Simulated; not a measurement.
## Al2O3 (R-3c): Y_Al, q = −1

Wanted: the geometry of Y_Al at charge −1 in Al2O3 (R-3c), and the states that it brings. We take a cell of 80 host atoms with 1 Al taken out and 1 Y put in.

Calculated with an electronic-structure code; plane-wave PAW DFT, PBEsol; relaxation and single points of a defect supercell at fixed charge in a uniform background.

### Step 1. Starting point

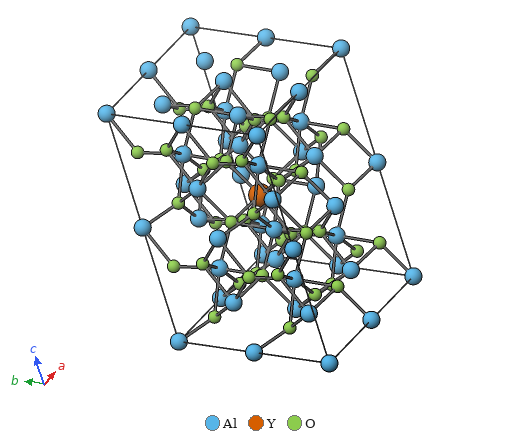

Start, viewed slightly off an axis; aluminium blue, yttrium orange, oxygen green. Bonds to atoms that aren't drawn are left out. Some periodic images of atoms are drawn too.

The cell holds 80 atoms: 31 Al, 1 Y and 48 O. Cell: a = 10.278 Å, b = 10.278 Å, c = 10.278 Å, α = 55.3°, β = 55.3°, γ = 55.3°. It derives from Al2O3 (space group R-3c). Nearest the centre at fractional (0.426, 0.426, 0.426): Y2 at 0.00 Å, O49 at 1.86 Å, O20 at 1.86 Å, O26 at 1.86 Å, O47 at 1.97 Å, O25 at 1.97 Å, O18 at 1.97 Å, Al1 at 2.66 Å. The cell carries charge −1.

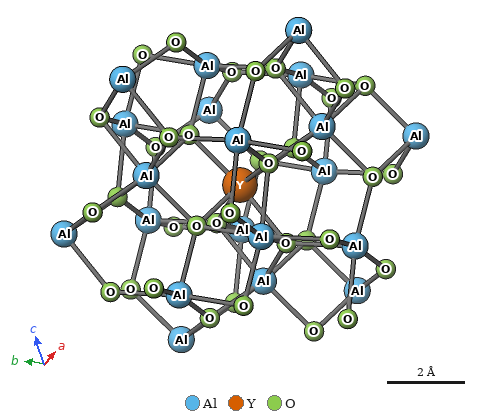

The atoms within 5 Å of the centre.

Known beforehand: the electronic dielectric constant, (3.29, 3.29, 3.26), and the static one, (9.66, 9.66, 11.75), from a response run on this crystal (DFPT, PBEsol) at that run's own cell.

The cell's shortest repeat is 9.5 Å.

The run is spin-polarised, with the moment locked to 1 μB.

### Step 2. Relaxing the atoms, PBEsol

Random displacements of about 0.05 Å break the site symmetry at the start, so that the relaxation can reach a distorted minimum if there is one. Forces are taken at one point at (¼, ¼, ¼). The cell holds 1 electron more than the neutral one, with a uniform background that keeps it neutral on the whole. The electron count is odd, so at least one spin is unpaired; this run locks the moment at 1 μB.

qm1_M1.relax/input.yaml reads:

```yaml
crystal:
  lattice:
    - [4.77330533, 2.75586912, 8.67524507]
    - [-4.77330533, 2.75586912, 8.67524507]
    - [0.0, -5.51173823, 8.67524507]
  atoms:
    - { symbol: Al, position: [0.3239766, 0.3239766, 0.3239766] }
    - { symbol: "Y", position: [0.4260234, 0.4260234, 0.4260234] }
    - { symbol: Al, position: [0.0739766, 0.0739766, 0.0739766] }
    - { symbol: Al, position: [0.1760234, 0.1760234, 0.1760234] }
    - { symbol: O, position: [0.22208415, 0.02791585, 0.375] }
    - { symbol: O, position: [0.47208415, 0.125, 0.27791585] }
    - { symbol: O, position: [0.02791585, 0.375, 0.22208415] }
    - { symbol: O, position: [0.375, 0.22208415, 0.02791585] }
    - { symbol: O, position: [0.125, 0.27791585, 0.47208415] }
    - { symbol: O, position: [0.27791585, 0.47208415, 0.125] }
    - { symbol: Al, position: [0.3239766, 0.3239766, 0.8239766] }
    - { symbol: Al, position: [0.4260234, 0.4260234, 0.9260234] }
    - { symbol: Al, position: [0.0739766, 0.0739766, 0.5739766] }
    - { symbol: Al, position: [0.1760234, 0.1760234, 0.6760234] }
    - { symbol: O, position: [0.22208415, 0.02791585, 0.875] }
    - { symbol: O, position: [0.47208415, 0.125, 0.77791585] }
    - { symbol: O, position: [0.02791585, 0.375, 0.72208415] }
    - { symbol: O, position: [0.375, 0.22208415, 0.52791585] }
    - { symbol: O, position: [0.125, 0.27791585, 0.97208415] }
    - { symbol: O, position: [0.27791585, 0.47208415, 0.625] }
    - { symbol: Al, position: [0.3239766, 0.8239766, 0.3239766] }
    - { symbol: Al, position: [0.4260234, 0.9260234, 0.4260234] }
    - { symbol: Al, position: [0.0739766, 0.5739766, 0.0739766] }
    - { symbol: Al, position: [0.1760234, 0.6760234, 0.1760234] }
    - { symbol: O, position: [0.22208415, 0.52791585, 0.375] }
    - { symbol: O, position: [0.47208415, 0.625, 0.27791585] }
    - { symbol: O, position: [0.02791585, 0.875, 0.22208415] }
    - { symbol: O, position: [0.375, 0.72208415, 0.02791585] }
    - { symbol: O, position: [0.125, 0.77791585, 0.47208415] }
    - { symbol: O, position: [0.27791585, 0.97208415, 0.125] }
    - { symbol: Al, position: [0.3239766, 0.8239766, 0.8239766] }
    - { symbol: Al, position: [0.4260234, 0.9260234, 0.9260234] }
    - { symbol: Al, position: [0.0739766, 0.5739766, 0.5739766] }
    - { symbol: Al, position: [0.1760234, 0.6760234, 0.6760234] }
    - { symbol: O, position: [0.22208415, 0.52791585, 0.875] }
    - { symbol: O, position: [0.47208415, 0.625, 0.77791585] }
    - { symbol: O, position: [0.02791585, 0.875, 0.72208415] }
    - { symbol: O, position: [0.375, 0.72208415, 0.52791585] }
    - { symbol: O, position: [0.125, 0.77791585, 0.97208415] }
    - { symbol: O, position: [0.27791585, 0.97208415, 0.625] }
    - { symbol: Al, position: [0.8239766, 0.3239766, 0.3239766] }
    - { symbol: Al, position: [0.9260234, 0.4260234, 0.4260234] }
    - { symbol: Al, position: [0.5739766, 0.0739766, 0.0739766] }
    - { symbol: Al, position: [0.6760234, 0.1760234, 0.1760234] }
    - { symbol: O, position: [0.72208415, 0.02791585, 0.375] }
    - { symbol: O, position: [0.97208415, 0.125, 0.27791585] }
    - { symbol: O, position: [0.52791585, 0.375, 0.22208415] }
    - { symbol: O, position: [0.875, 0.22208415, 0.02791585] }
    - { symbol: O, position: [0.625, 0.27791585, 0.47208415] }
    - { symbol: O, position: [0.77791585, 0.47208415, 0.125] }
    - { symbol: Al, position: [0.8239766, 0.3239766, 0.8239766] }
    - { symbol: Al, position: [0.9260234, 0.4260234, 0.9260234] }
    - { symbol: Al, position: [0.5739766, 0.0739766, 0.5739766] }
    - { symbol: Al, position: [0.6760234, 0.1760234, 0.6760234] }
    - { symbol: O, position: [0.72208415, 0.02791585, 0.875] }
    - { symbol: O, position: [0.97208415, 0.125, 0.77791585] }
    - { symbol: O, position: [0.52791585, 0.375, 0.72208415] }
    - { symbol: O, position: [0.875, 0.22208415, 0.52791585] }
    - { symbol: O, position: [0.625, 0.27791585, 0.97208415] }
    - { symbol: O, position: [0.77791585, 0.47208415, 0.625] }
    - { symbol: Al, position: [0.8239766, 0.8239766, 0.3239766] }
    - { symbol: Al, position: [0.9260234, 0.9260234, 0.4260234] }
    - { symbol: Al, position: [0.5739766, 0.5739766, 0.0739766] }
    - { symbol: Al, position: [0.6760234, 0.6760234, 0.1760234] }
    - { symbol: O, position: [0.72208415, 0.52791585, 0.375] }
    - { symbol: O, position: [0.97208415, 0.625, 0.27791585] }
    - { symbol: O, position: [0.52791585, 0.875, 0.22208415] }
    - { symbol: O, position: [0.875, 0.72208415, 0.02791585] }
    - { symbol: O, position: [0.625, 0.77791585, 0.47208415] }
    - { symbol: O, position: [0.77791585, 0.97208415, 0.125] }
    - { symbol: Al, position: [0.8239766, 0.8239766, 0.8239766] }
    - { symbol: Al, position: [0.9260234, 0.9260234, 0.9260234] }
    - { symbol: Al, position: [0.5739766, 0.5739766, 0.5739766] }
    - { symbol: Al, position: [0.6760234, 0.6760234, 0.6760234] }
    - { symbol: O, position: [0.72208415, 0.52791585, 0.875] }
    - { symbol: O, position: [0.97208415, 0.625, 0.77791585] }
    - { symbol: O, position: [0.52791585, 0.875, 0.72208415] }
    - { symbol: O, position: [0.875, 0.72208415, 0.52791585] }
    - { symbol: O, position: [0.625, 0.77791585, 0.97208415] }
    - { symbol: O, position: [0.77791585, 0.97208415, 0.625] }
  host:
    repeats: [2, 2, 2]
    atoms:
      - { symbol: Al, position: [0.6479532, 0.6479532, 0.6479532] }
      - { symbol: Al, position: [0.8520468, 0.8520468, 0.8520468] }
      # ... 8 more atoms of the perfect host
total_charge: -1
basis:
  ecutwfc: 420
  xc_grid: 2
hamiltonian:
  xc: pbesol
  pseudopotentials: { kind: paw, paw: { folder: soft_1 }, xc_functional: pbe }
kpoints:
  mp_grid: { grid: [1, 1, 1], shift: [0.25, 0.25, 0.25] }
magnetization:
  spin_polarized: true
  initial_magnetization: 1
  spin_locking: { lock_magnetization: hard }
scf:
  occupations: { method: fixed }
  max_iter: 60
output:
  forces: true
  charged_corrections:
    epsilon: [3.29, 3.29, 3.26]
    static_epsilon: [9.66, 9.66, 11.75]
    defect_position: [0.426023, 0.426023, 0.426023]
relax:
  f_tol: 0.02
  max_steps: 80
  random_displacement: { amplitude: 0.05, seed: 467 }
checkpoint:
  write: "../qm1_M1.relax.run"
  compress: false
  write_wavefunctions: true
  write_every: 100000
```

The run is started by

```bash
> dft run input.yaml --threads 4 --pin off --max-ram 7536MiB --backend cpu --events-out ev --progress --plain --runs-dir out
```

Numbers of over 12 decimals in the logs are rounded to 6 here.

Log:

```text
[... repeated set-up lines and file paths are left out, and long positions are rounded to six places ...]
Engine: dft, x86_64-unknown-linux-gnu
Pseudopotentials: kind: paw
Pseudopotential: Al, paw, valence charge 3, recommended cutoff 420 eV (normal), soft_1/Al.paw
Pseudopotential: Y, paw, valence charge 11, recommended cutoff 420 eV (normal), soft_1/Y.paw
Pseudopotential: O, paw, valence charge 6, recommended cutoff 420 eV (normal), soft_1/O.paw
Functional definition: PBEsol
  exchange = pbesol_x
  correlation = pbesol_c
Crystal: 80 atoms, lattice volume = 684.717 Å³
Basis set: ecut = 420 eV, 13355 PW (Γ), exchange–correlation on 144×144×144 points (8 copies of the dense FFT grid, shifted against one another)
Bands: 277, of which v1, the nominal top of the filled ones, is band 197 counted from 1 (196 counted from 0)
Symmetry: 1 space group operations
k-points: 1
Non-local potential: Al, projectors of the file, l = 0: 2, l = 1: 2, l = 2: 1
Non-local potential: Y, projectors of the file, l = 0: 3, l = 1: 2, l = 2: 2, l = 3: 1
Non-local potential: O, projectors of the file, l = 0: 2, l = 1: 2, l = 2: 1
PAW form: soft (Blöchl's): semilocal exchange-correlation on the pseudo side does not see the compensation charge
PAW frozen core: Al, regenerated for the run's functional, and the local potential with it (the file was generated under x = pbe(κ = 0.804, μ = 0.219515), c = pbe(β = 0.066725))
PAW frozen core: Y, regenerated for the run's functional, and the local potential with it (the file was generated under x = pbe(κ = 0.804, μ = 0.219515), c = pbe(β = 0.066725))
PAW frozen core: O, regenerated for the run's functional, and the local potential with it (the file was generated under x = pbe(κ = 0.804, μ = 0.219515), c = pbe(β = 0.066725))
PAW one-centre angular grid: Al, 110 points (default); XC on 64 Gauss nodes
PAW one-centre angular grid: Y, 590 points (default); XC on 64 Gauss nodes
PAW one-centre angular grid: O, 110 points (default); XC on 64 Gauss nodes
Initial density: superposition of atomic densities (chi_scale 0.1, normalization cell, long waves kept (reshape's long-wave potential 0.27 eV rms))
Starting moments: Σ|m| = 1 μB on 80 of 80 sites
Initial wavefunctions: pseudopotential atomic-orbital guess
Functional: x = pbesol(κ = 0.804, μ = 0.123457), c = pbesol(β = 0.046)
SCF iter   1: F=—  HF=-47112.365642 eV  |F-HF|=—  |Δ(HF+E_count)|=         —  Δρ=5.84e-2 (↑5.84e-2 ↓5.67e-2)  dr2=1.15e2  dr2_m=2.49e-1  M=1.000 μB ∫|m|=1.023 μB  β_m=0.30  ethr=3.10e-3  ⟨swp⟩=5.0  Hψ=1696  notcnv=0  defer=156
preconditioner: auto → Resta (q_TF=auto, 2.487 Å⁻¹)  ε∞=3.4  [insulator: Δε(μ)=0.121 eV  Ē_g=18.020 eV  n_scr=174 (ndim 8)  ℏωp=27.8 eV  f_vac=0.000  ε∞_Penn≈3.4]
spin=Collinear: Resta preconditioning applied to the charge; magnetization (m = ρ↑ − ρ↓) channel mixes plain (no charge-response kernel on spin).
SCF iter   2: F=—  HF=-47088.639059 eV  |F-HF|=—  |Δ(HF+E_count)|=    2.37e1  Δρ=3.05e-2 (↑3.05e-2 ↓2.95e-2)  dr2=3.72e1  dr2_m=8.65e-2  M=1.000 μB ∫|m|=1.013 μB  β_m=0.47  ethr=3.10e-3  ⟨swp⟩=3.0  Hψ=979  notcnv=0  defer=155
SCF iter   3: F=—  HF=-47080.113278 eV  |F-HF|=—  |Δ(HF+E_count)|=    8.53e0  Δρ=1.24e-2 (↑1.24e-2 ↓1.11e-2)  dr2=1.93e0  dr2_m=1.05e-1  M=1.000 μB ∫|m|=1.049 μB  β_m=0.54  ethr=3.10e-3  ⟨swp⟩=3.5  Hψ=983  notcnv=0  defer=155
SCF iter   4: F=—  HF=-47079.849397 eV  |F-HF|=—  |Δ(HF+E_count)|=   2.64e-1  Δρ=6.27e-3 (↑6.27e-3 ↓5.73e-3)  dr2=5.19e-1  dr2_m=2.52e-2  M=1.000 μB ∫|m|=1.030 μB  β_m=0.77  ethr=4.90e-4  ⟨swp⟩=2.0  Hψ=581  notcnv=0  defer=157
SCF iter   5: F=—  HF=-47079.823726 eV  |F-HF|=—  |Δ(HF+E_count)|=   2.57e-2  Δρ=1.69e-3 (↑1.61e-3 ↓1.69e-3)  dr2=5.06e-2  dr2_m=1.22e-4  M=1.000 μB ∫|m|=1.022 μB  β_m=0.66  ethr=1.32e-4  ⟨swp⟩=3.0  Hψ=803  notcnv=0  defer=157
SCF iter   6: F=—  HF=-47079.812310 eV  |F-HF|=—  |Δ(HF+E_count)|=   1.14e-2  Δρ=4.08e-4 (↑4.08e-4 ↓3.22e-4)  dr2=2.56e-3  dr2_m=8.95e-5  M=1.000 μB ∫|m|=1.022 μB  β_m=0.83  ethr=1.29e-5  ⟨swp⟩=2.5  Hψ=883  notcnv=0  defer=157
SCF iter   7: F=—  HF=-47079.813589 eV  |F-HF|=—  |Δ(HF+E_count)|=   1.28e-3  Δρ=1.13e-4 (↑1.13e-4 ↓1.10e-4)  dr2=2.31e-4  dr2_m=4.68e-6  M=1.000 μB ∫|m|=1.022 μB  β_m=0.80  ethr=6.51e-7  ⟨swp⟩=2.0  Hψ=876  notcnv=0  defer=157
SCF iter   8: F=—  HF=-47079.813603 eV  |F-HF|=—  |Δ(HF+E_count)|=   1.38e-5  Δρ=5.37e-5 (↑5.37e-5 ↓5.13e-5)  dr2=5.39e-5  dr2_m=7.52e-7  M=1.000 μB ∫|m|=1.022 μB  β_m=0.75  ethr=5.89e-8  ⟨swp⟩=2.0  Hψ=793  notcnv=0  defer=157
SCF iter   9: F=-47079.813600 eV  HF=-47079.813600 eV  |F-HF|=6.45e-7  |Δ(HF+E_count)|=   3.34e-6  Δρ=9.64e-6 (↑9.52e-6 ↓9.64e-6)  dr2=2.89e-6  dr2_m=2.75e-8  M=1.000 μB ∫|m|=1.022 μB  ethr=2.54e-9  ⟨swp⟩=2.0  Hψ=1750  notcnv=0
SCF 1 converged in 9 iterations: F = -47079.813600 eV  dr2 = 2.89e-6
  greatest PAW one-centre occupation: 0.995 electrons in one spin orbital (limit 2), on the Y atom at site 1 (counted from 0), in its partial waves of l = 0
relax step   1: F+E_penalty+E_count = -47079.81360017 eV  Δ(F+E_penalty+E_count) = +0.000e0 eV  max|allowed force component| = 1.026e1 eV/Å  Δτ_max = 0.0000 Å  (9 SCF iters, dr2 threshold 1.00e-5 eV, accepted)
[... the SCF cycles and remarks between the steps are left out from here to the last step ...]
relax step   2: F+E_penalty+E_count = -47084.89837520 eV  Δ(F+E_penalty+E_count) = -5.085e0 eV  max|allowed force component| = 1.963e0 eV/Å  Δτ_max = 0.1969 Å  (6 SCF iters, dr2 threshold 1.00e-4 eV, accepted)
relax step   3: F+E_penalty+E_count = -47086.16634716 eV  Δ(F+E_penalty+E_count) = -1.268e0 eV  max|allowed force component| = 6.261e-1 eV/Å  Δτ_max = 0.2000 Å  (6 SCF iters, dr2 threshold 1.00e-4 eV, accepted)
relax step   4: F+E_penalty+E_count = -47086.31677240 eV  Δ(F+E_penalty+E_count) = -1.504e-1 eV  max|allowed force component| = 1.244e-1 eV/Å  Δτ_max = 0.0747 Å  (5 SCF iters, dr2 threshold 2.45e-5 eV, accepted)
relax step   5: F+E_penalty+E_count = -47086.32154009 eV  Δ(F+E_penalty+E_count) = -4.768e-3 eV  max|allowed force component| = 5.653e-3 eV/Å  Δτ_max = 0.0124 Å  (5 SCF iters, dr2 threshold 9.67e-7 eV, accepted)
iter 1 solved again at ethr=8.19e-11 eV; its pass at ethr=3.10e-3 eV (dr2=3.22e-7 eV) is discarded
SCF iter   1: F=—  HF=-47086.321540 eV  |F-HF|=—  |Δ(HF+E_count)|=         —  Δρ=3.88e-6 (↑3.86e-6 ↓3.88e-6)  dr2=3.22e-7  dr2_m=7.95e-10  M=1.000 μB ∫|m|=1.022 μB  β_m=0.30  ethr=8.19e-11  ⟨swp⟩=1.0  Hψ=1258  notcnv=0  defer=152
SCF iter   2: F=—  HF=-47086.321540 eV  |F-HF|=—  |Δ(HF+E_count)|=   3.38e-8  Δρ=2.13e-6 (↑2.08e-6 ↓2.13e-6)  dr2=1.07e-7  dr2_m=4.43e-10  M=1.000 μB ∫|m|=1.022 μB  β_m=0.45  ethr=8.18e-11  ⟨swp⟩=3.0  Hψ=793  notcnv=0  defer=152
SCF iter   3: F=-47086.321540 eV  HF=-47086.321540 eV  |F-HF|=4.51e-10  |Δ(HF+E_count)|=   5.20e-9  Δρ=9.54e-7 (↑9.12e-7 ↓9.54e-7)  dr2=2.42e-8  dr2_m=1.01e-10  M=1.000 μB ∫|m|=1.022 μB  ethr=2.54e-11  ⟨swp⟩=3.0  Hψ=1098  notcnv=0
SCF 6 converged in 3 iterations: F = -47086.321540 eV  dr2 = 2.42e-8
relax step   6: F+E_penalty+E_count = -47086.32154023 eV  Δ(F+E_penalty+E_count) = -1.366e-7 eV  max|allowed force component| = 5.619e-3 eV/Å  Δτ_max = 0.0000 Å  (3 SCF iters, accepted)
NSCF: frozen V_eff on 1 k-points
the band table was solved once a step of the walk had ended and its energy, with any forces and stress, was formed, with the checks that follow a solve (2859 applications of the Hamiltonian). They found nothing against the state; [...]
SCF converged after 3 iterations
Magnetization: 1.0000 μB (197.0000 up, 196.0000 down)
Absolute magnetization: 1.0219 μB (∫|ρ↑−ρ↓|, with the PAW one-centre terms)
Spin contamination: 0.0002 ħ² per cell (⟨S²⟩ above its minimum at these occupations)
Per-site moments (μB) at R_I (Å): [(0.00322809, 0.773143), (0.00897181, 0.848010), (0.0032447, 0.767631), [... 77 left out ...]
Free energy (F): -47086.321540 eV
Harris-Foulkes:  -47086.321540 eV  (|F-HF|=4.51e-10)
Internal energy: -47086.321540 eV  (E = F + TS)
E sigma→0 (E₀):  -47086.321540 eV
Fermi energy:    14.130547 (↑ 14.130547, ↓ 8.013488) eV
--- Per-component energies (eV) ---
  E_band       = 460.887989
  E_kinetic    = 9433.993312
  E_local      = -16129.220131  (includes V_loc(G=0)·N_el)
  E_nonlocal   = 2854.005113
  E_hartree    = 6093.722567
  E_xc         = -4841.412196
  E_vxc        = -5617.862736  (∫ρ·V_xc dr)
  E_paw        = -24490.906766  (= ΣΔE_a)
  E_vpaw       = -2267.510220  (= ΣTr[D̂ρ^β])
  E_aug_tail   = 0.038037  (compensation charges beyond the density's cutoff)
  E_ewald      = -20008.977381
  E_core_change = 2.435904  (= ΣΔE_core)
  E_smearing   = -0.000000  (= −TS)
  E_closure    = -0.000000  (closes the sum)
  E_deformation_potential = -18.971289  (in the stress; not in F)
  Σ components = -47086.321540   (vs F -47086.321540, Δ=0.00e0)
--- Forces (eV/Å), atoms counted from 1 ---
  atom   1  Al    -0.00241252     0.00075719     0.00213766
  atom   2  Y     -0.00222660     0.00006334     0.00367259
  [... 15 atoms left out ...]
  atom  18  O     -0.00109446     0.00366923     0.00005510
  [... 1 atom left out ...]
  atom  20  O      0.00525964     0.00069651    -0.00458224
  [... 4 atoms left out ...]
  atom  25  O      0.00482032    -0.00186042     0.00082859
  atom  26  O     -0.00254304    -0.00561049    -0.00418712
  [... 20 atoms left out ...]
  atom  47  O     -0.00135982    -0.00278116     0.00019001
  [... 1 atom left out ...]
  atom  49  O     -0.00561953     0.00078043    -0.00477071
  [... 3 atoms left out ...]
  atom  53  Al     0.00486531     0.00320155     0.00266290
  [... 9 atoms left out ...]
  atom  63  Al     0.00259879     0.00141439     0.00150950
  [... 17 atoms left out ...]
  max |Σ_I F_I| component: 1.41e-5 eV/Å
--- Charged-cell corrections in eV (Makov–Payne, q = -1.000 e, ε = [9.660, 9.660, 11.750]) ---
  F (periodic)     = -47086.321540  (uncorrected; the corrections below are reported, never added to it)
  E_corr1          = +0.228800  (monopole, q²α_M/2ε̄L, of the cell on which ε is isotropic)
  F Makov-Payne    = -47086.092741  (F + E_corr1; no measured alignment; for a localised charge, not one spread in a band: unchecked)
  no potential alignment in this run, which stands beside a crystal: run the host's input off dft write-host-input, and read the two finished runs by dft place-levels (neither reads a slab, a wire or a sheet, whose cell leaves a vacuum)
--- Band table (eV) ---
  k-point 0 ↑: bands = ["-30.6963", "-12.2267", "-12.2260", "-11.6744", [... 269 left out ...] "20.7124", "20.7433", "20.8860", "20.9356"]
  k-point 0 ↓: bands = ["-30.6827", "-12.2160", "-12.2153", "-11.6457", [... 269 left out ...] "20.7555", "20.7822", "20.9234", "20.9812"]
--- Relaxed structure (6 steps of the walk, 6 accepted, 0 SCFs on fresh bases) ---
  F+E_penalty+E_count = -47086.32154023 eV   max|allowed force component| = 5.619e-3 eV/Å
  atoms:
    - { symbol: Al, position: [0.325965, 0.326226, 0.324941] }
    - { symbol: Y, position: [0.438626, 0.438825, 0.437531] }
    [... 15 atoms left out ...]
    - { symbol: O, position: [0.379020, 0.210228, 0.528651] }
    [... 1 atom left out ...]
    - { symbol: O, position: [0.245160, 0.471882, 0.659436] }
    [... 4 atoms left out ...]
    - { symbol: O, position: [0.209981, 0.529952, 0.377956] }
    - { symbol: O, position: [0.471660, 0.660736, 0.244079] }
    [... 20 atoms left out ...]
    - { symbol: O, position: [0.529659, 0.379295, 0.208920] }
    [... 1 atom left out ...]
    - { symbol: O, position: [0.660519, 0.245366, 0.470607] }
    [... 3 atoms left out ...]
    - { symbol: Al, position: [0.579111, 0.064897, 0.573202] }
    [... 9 atoms left out ...]
    - { symbol: Al, position: [0.574212, 0.579405, 0.063599] }
    [... 17 atoms left out ...]
```

Wall time 4.9 min (4 threads of AMD EPYC 7571, shared host); peak memory 2.4 GiB.

(Continued in part 2 of 2.)

[Logs are printed without paths, hosts, clocks, repeated set-up lines and the standing remarks that a program may print on its own settings, such as how far it seeks lower states.]

[Hosts, paths, dates, database ids (printed as entryN), source tags and the programs' standing remarks are cut or masked in the printed files.]

[A defect's name tells the site on which it was built; relaxed atoms can leave that site.]

[For some hosts the program warned that the k-mesh of the response run may be too coarse for force constants and the static dielectric constant; such warnings are not shown here.]
